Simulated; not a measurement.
Run report: BaTiO3, single-point calculation

The run: single-point calculation of BaTiO3 (Pm, 5 atoms in the cell). Method and program: DFT PBE+U, scalar-relativistic, plane waves, PAW, PAW set soft_1, Ueff = 4 eV on Ti d, no spin polarisation.

The structure derives from an entry of the Crystallography Open Database. Figures and captions count atoms from 1; the log counts them from 0 in places.

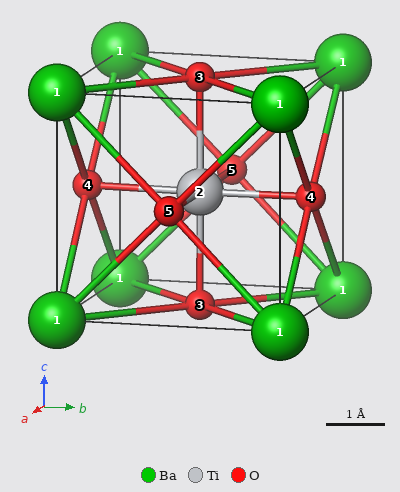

**Figure 1.** The structure (ball-and-stick view of the cell of the calculation, seen slightly off an axis; atoms are numbered from 1 in the order of the input).

Input
```yaml
crystal:
  lattice:
    - [4.0287722607, 0.0, 0.0]
    - [0.0, 4.0287722607, 0.0]
    - [0.0, 0.0, 4.0289133369]
  atoms:
    - { symbol: Ba, position: [0.0003119268, 0.0001039756, 0.0] }
    - { symbol: Ti, position: [0.5115433818, 0.5038477939, 0.5] }
    - { symbol: O, position: [0.4907774455, 0.4969258152, 0.0] }
    - { symbol: O, position: [0.4907738112, -0.0062550073, 0.5] }
    - { symbol: O, position: [-0.018765022, 0.4969246037, 0.5] }
basis:
  ecutwfc: 520.0
kpoints:
  mp_grid: { grid: [8, 8, 8] }
hamiltonian:
  xc: pbe
  pseudopotentials: { kind: paw, paw: { folder: soft_1 } }
  hubbard: { sites: [{ species: Ti, l: d, u_eff: 4.0 }] }
scf:
  occupations: { method: gaussian, width: 0.05 }
output:
  forces: true
  stress: true
  eigenvalues: true
  write_density: true
  write_potential: true
  elf: true
  volumetric_format: npy
```

Launched with:
```bash
dft run input.yaml --threads 4 --pin off --max-ram 8192MiB --backend cpu --events-out ev --progress --plain --runs-dir out
```

The program's output
```
Ba: projections on atomic orbitals take those of the free atom [Kr 4d10] 5s2 5p6 6s2, of charge +0.00 (hamiltonian.pseudopotentials.projection_atoms); the dataset's partial waves leave at most 1.0e-5 of an orbital's norm unspanned inside its sphere
Ti: projections on atomic orbitals take those of the free atom [Ne] 3s2 3p6 3d2 4s2, of charge +0.00 (hamiltonian.pseudopotentials.projection_atoms); the dataset's partial waves leave at most 4.5e-7 of an orbital's norm unspanned inside its sphere
O: projections on atomic orbitals take those of the free atom [He] 2s2 2p4, of charge +0.00 (hamiltonian.pseudopotentials.projection_atoms); the dataset's partial waves leave at most 1.9e-8 of an orbital's norm unspanned inside its sphere
Engine: dft, aarch64-unknown-linux-gnu
Pseudopotentials: kind: paw
Pseudopotential: Ba, paw, valence charge 10, recommended cutoff 420 eV (normal), [file]
Pseudopotential: Ti, paw, valence charge 12, recommended cutoff 420 eV (normal), [file]
Pseudopotential: O, paw, valence charge 6, recommended cutoff 420 eV (normal), [file]
Functional definition: PBE
  parameter kappa = 0.804
  parameter beta = 0.06672455060314922
  exchange = pbe_x(kappa = kappa, mu = beta*pi^2/3)
  correlation = pbe_c(beta = beta)
Crystal: 5 atoms, lattice volume = 65.393 Å³
Basis set: ecut = 520 eV, 1791 PW (Γ), exchange–correlation on 60×60×60 points (8 copies of the dense FFT grid, shifted against one another)
Bands: 25, of which v1, the nominal top of the filled ones, is band 20 counted from 1 (19 counted from 0)
Symmetry: 2 space group operations
Space group: Pm (ITA 6), of the structure as read, at distance tolerance 4.0e-5 Å
k-points: 170 of 512 (time reversal used)
Non-local potential: Ba, projectors of the file, l = 0: 3, l = 1: 2, l = 2: 2, l = 3: 2
Non-local potential: Ti, projectors of the file, l = 0: 3, l = 1: 2, l = 2: 3, l = 3: 1
Non-local potential: O, projectors of the file, l = 0: 2, l = 1: 2, l = 2: 1
PAW form: soft (Blöchl's): semilocal exchange-correlation on the pseudo side does not see the compensation charge
PAW one-centre angular grid: Ba, 194 points (default); XC on 64 Gauss nodes
PAW one-centre angular grid: Ti, 590 points (default); XC on 64 Gauss nodes
PAW one-centre angular grid: O, 110 points (default); XC on 64 Gauss nodes
Initial density: superposition of atomic densities (chi_scale 0.1, normalization cell, long waves kept (reshape's long-wave potential 0.00 eV rms))
Initial wavefunctions: pseudopotential atomic-orbital guess
Functional: x = pbe(κ = 0.804, μ = 0.2195149727645171), c = pbe(β = 0.06672455060314922)
SCF iter   1: F=—  HF=-10157.011602 eV  |F-HF|=—  |Δ(HF+E_count)|=         —  Δρ=6.04e-2  dr2=3.59e0  ethr=3.10e-3  ⟨swp⟩=7.8  Hψ=21909  notcnv=0
preconditioner: auto → Resta (q_TF=auto, 2.514 Å⁻¹)  ε∞=5.3  [insulator: Δε(μ)=3.425 eV  Ē_g=12.119 eV  σ=0.050 eV  W_gap=1.00  n_scr=18 (ndim 8)  ℏωp=25.2 eV  f_vac=0.000  D(μ)=0.00/eV (n_scr^D=0)  ε∞_Penn≈5.3]
SCF iter   2: F=—  HF=-10156.370737 eV  |F-HF|=—  |Δ(HF+E_count)|=   6.41e-1  Δρ=3.01e-2  dr2=6.13e-1  ethr=3.10e-3  ⟨swp⟩=3.1  Hψ=10075  notcnv=0  defer=170
SCF iter   3: F=—  HF=-10156.309883 eV  |F-HF|=—  |Δ(HF+E_count)|=   6.09e-2  Δρ=1.44e-2  dr2=1.70e-1  ethr=1.53e-3  ⟨swp⟩=2.3  Hψ=6565  notcnv=0  defer=170
SCF iter   4: F=—  HF=-10156.303561 eV  |F-HF|=—  |Δ(HF+E_count)|=   6.32e-3  Δρ=7.38e-3  dr2=3.29e-2  ethr=4.26e-4  ⟨swp⟩=2.2  Hψ=7153  notcnv=0  defer=170
SCF iter   5: F=—  HF=-10156.303301 eV  |F-HF|=—  |Δ(HF+E_count)|=   2.60e-4  Δρ=1.67e-3  dr2=1.80e-3  ethr=8.22e-5  ⟨swp⟩=2.2  Hψ=7620  notcnv=0  defer=170
SCF iter   6: F=—  HF=-10156.303989 eV  |F-HF|=—  |Δ(HF+E_count)|=   6.88e-4  Δρ=5.47e-4  dr2=2.35e-4  ethr=4.50e-6  ⟨swp⟩=2.0  Hψ=6960  notcnv=0  defer=170
SCF iter   7: F=—  HF=-10156.304015 eV  |F-HF|=—  |Δ(HF+E_count)|=   2.64e-5  Δρ=1.15e-4  dr2=9.89e-6  ethr=5.88e-7  ⟨swp⟩=2.8  Hψ=6995  notcnv=0  defer=170
SCF iter   8: F=—  HF=-10156.304022 eV  |F-HF|=—  |Δ(HF+E_count)|=   7.30e-6  Δρ=3.23e-5  dr2=7.31e-7  ethr=2.47e-8  ⟨swp⟩=2.2  Hψ=6450  notcnv=0  defer=170
SCF iter   9: F=—  HF=-10156.304022 eV  |F-HF|=—  |Δ(HF+E_count)|=   9.02e-8  Δρ=1.63e-5  dr2=1.63e-7  ethr=2.50e-10  ⟨swp⟩=15.7  Hψ=32172  notcnv=0
SCF iter  10: F=-10156.304022 eV  HF=-10156.304022 eV  |F-HF|=1.21e-9  |Δ(HF+E_count)|=   5.35e-9  Δρ=1.69e-6  dr2=1.45e-9  ethr=2.50e-10  ⟨swp⟩=8.1  Hψ=24527  notcnv=0
SCF 1 converged in 10 iterations: F = -10156.304022 eV  dr2 = 1.45e-9
  greatest PAW one-centre occupation: 0.999 electrons in one spin orbital (limit 2), on the Ti atom at site 1 (counted from 0), in its partial waves of l = 0
```

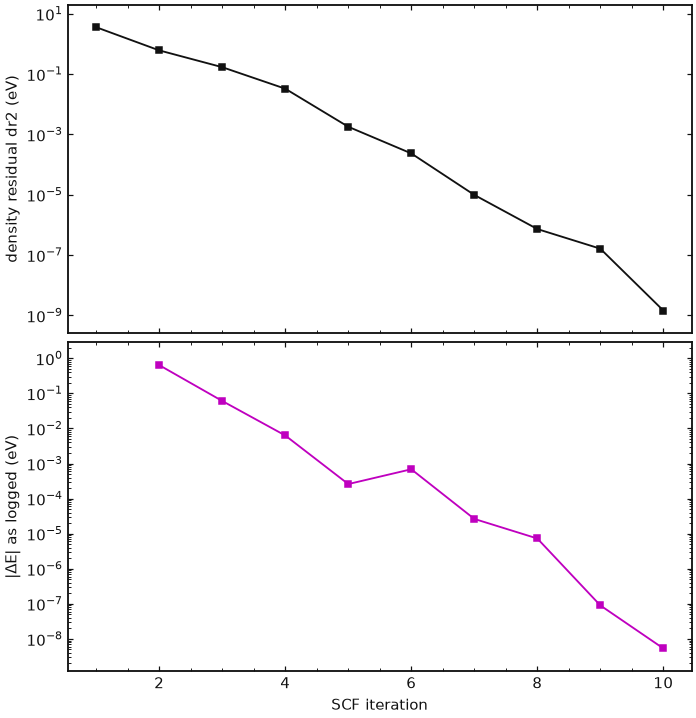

**Figure 2.** Convergence of the self-consistent field: density residual dr2 and size of the energy change against the SCF iteration. The residual falls at every step.

```
SCF converged after 10 iterations
Free energy (F): -10156.304022 eV
Harris-Foulkes:  -10156.304022 eV  (|F-HF|=1.21e-9)
Internal energy: -10156.304022 eV  (E = F + TS)
E sigma→0 (E₀):  -10156.304022 eV
Fermi energy:    11.347168 eV
--- Per-component energies (eV) ---
  E_band       = -154.946523
  E_kinetic    = 944.526695
  E_local      = -2197.746992  (includes V_loc(G=0)·N_el)
  E_nonlocal   = 306.124432
  E_hartree    = 840.933726
  E_xc         = -532.658158
  E_vxc        = -552.339993  (∫ρ·V_xc dr)
  E_hubbard    = 3.354626  (on-site DFT+U / exact-exchange correction)
  E_vhub       = 2.339692  (the Hubbard potential's part of the band-sum identity)
  E_paw        = -6721.798483  (= ΣΔE_a)
  E_vpaw       = -339.718122  (= ΣTr[D̂ρ^β])
  E_aug_tail   = 0.000598  (compensation charges beyond the density's cutoff)
  E_ewald      = -2799.040467
  E_smearing   = -0.000000  (= −TS)
  E_closure    = 0.000000  (closes the sum)
  Σ components = -10156.304022   (vs F -10156.304022, Δ=0.00e0)
--- Forces (eV/Å), atoms counted from 1 ---
  atom   1  Ba     0.02475999     0.00572643     0.00000000
  atom   2  Ti     0.00221978     0.04679422     0.00000000
  atom   3  O     -0.04615701    -0.01904943     0.00000000
  atom   4  O     -0.04607599    -0.01434304     0.00000000
  atom   5  O      0.06524325    -0.01913024     0.00000000
  max |Σ_I F_I| component: 9.98e-6 eV/Å
--- Stress (GPa, compression-positive) ---
        2.151144       0.092726       0.000000
        0.092726       0.546446       0.000000
        0.000000       0.000000       0.345674
  P = ⅓ Tr σ = 1.0144 GPa (10.144 kbar)
--- Band table (eV; the first three rows and the last of 170) ---
  k-point 0: bands = ["-47.4933", "-23.6910", "-23.6635", "-23.6604", "-14.5852", "-6.6864", "-5.9420", "-5.8635", "0.2199", "0.2216", "0.2348", "7.7614", "7.7776", "7.7785", "8.9839", "8.9877", "9.0860", "9.8863", "9.9213", "9.9225", "12.4924", "12.6009", "12.6124", "13.8709", "13.9824"]
  k-point 1: bands = ["-47.4932", "-23.6907", "-23.6660", "-23.6632", "-14.5696", "-6.6945", "-5.9349", "-5.8632", "0.2468", "0.2591", "0.2773", "7.5319", "7.7311", "7.7412", "8.8121", "8.8716", "8.9972", "9.5413", "9.8109", "9.8547", "12.6176", "12.7348", "12.7690", "13.9599", "14.3209"]
  k-point 2: bands = ["-47.4929", "-23.6901", "-23.6796", "-23.6626", "-14.5315", "-6.7442", "-5.9163", "-5.8276", "0.3093", "0.3206", "0.4126", "6.9690", "7.6082", "7.6255", "8.5042", "8.6604", "8.7699", "8.9791", "9.5805", "9.6203", "12.6521", "13.2261", "13.2548", "13.9743", "15.0380"]
  k-point 169: bands = ["-47.4919", "-23.7255", "-23.6976", "-23.6945", "-14.3426", "-5.8733", "-5.7731", "-5.7602", "-0.4102", "-0.4086", "-0.3949", "5.5876", "6.3901", "6.4693", "7.9114", "7.9198", "7.9974", "10.1256", "10.1347", "10.2019", "14.4355", "14.4474", "14.4580", "16.6680", "16.8156"]
Occupation matrices written to [file]
```

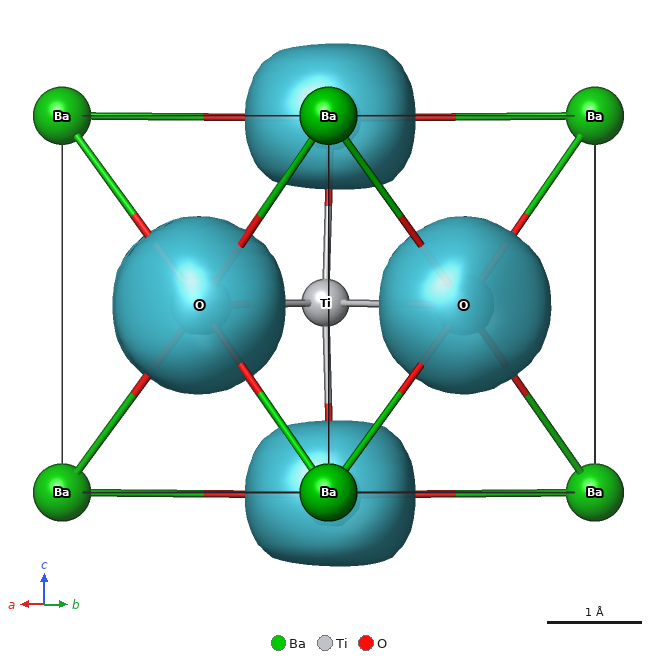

**Figure 3.** Isosurface of the electron localisation function at 0.65 (cyan), seen along [110]. Only the valence region is drawn (cores and ρ < 0.01 e/Å³ removed). Sticks mark near contacts. The outline is the cell set on symmetry axes. Profiles from the grid: Ti–O (1.89 Å): the ELF is about 0.25 at the midpoint. Ba–O (2.81 Å): the ELF is about 0.15 at the midpoint (a largely ionic contact). Core electrons are frozen (PAW), so the fields are smoothed inside the atomic spheres.

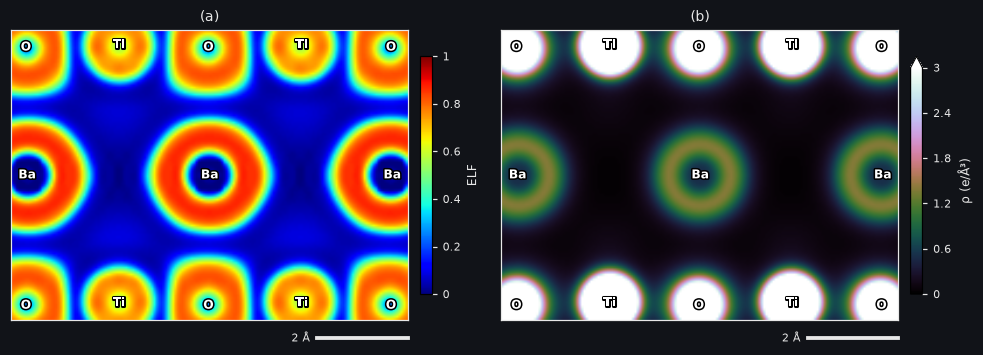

**Figure 4.** (a) electron localisation function; (b) valence pseudo-density on the (11̄0) plane of the conventional cell. The section cuts through Ba, Ti and O sites. Ba–O (2.82 Å): the density is about 0.2 e/Å³ at the midpoint; the ELF is about 0.10 at the midpoint (ionic bonding with no shared pair). Ti–O (1.98 Å): the density is about 0.69 e/Å³ at the midpoint; the ELF is about 0.20 at the midpoint. Ti–O (2.06 Å): the density is about 0.56 e/Å³ at the midpoint; the ELF is about 0.15 at the midpoint. Away from the nuclei the density in this plane falls to 0.04 e/Å³ at its lowest. The strong features right at Ba and Ti lie inside the PAW spheres (semicore, d or f shells) and say nothing about bonding.

Summary

```json
{"quantity": "outcome", "value": "converged"}
{"quantity": "space group (tolerance 0.01 Å)", "value": "Pm (6)"}
{"quantity": "electrons treated", "value": "40"}
{"quantity": "free energy", "value": "−10156.3040 eV"}
{"quantity": "Fermi energy", "value": "11.347 eV"}
{"quantity": "gap on the k-point mesh", "value": "2.29 eV"}
{"quantity": "pressure", "value": "1.01 GPa"}
{"quantity": "largest force (length of the vector)", "value": "0.068 eV/Å"}
{"quantity": "hardware", "value": "4 threads of Arm Neoverse V1, 24 GiB of memory available, shared host"}
{"quantity": "wall time", "value": "19 s (CPU time 76 s)"}
{"quantity": "peak memory", "value": "0.79 GiB"}
```
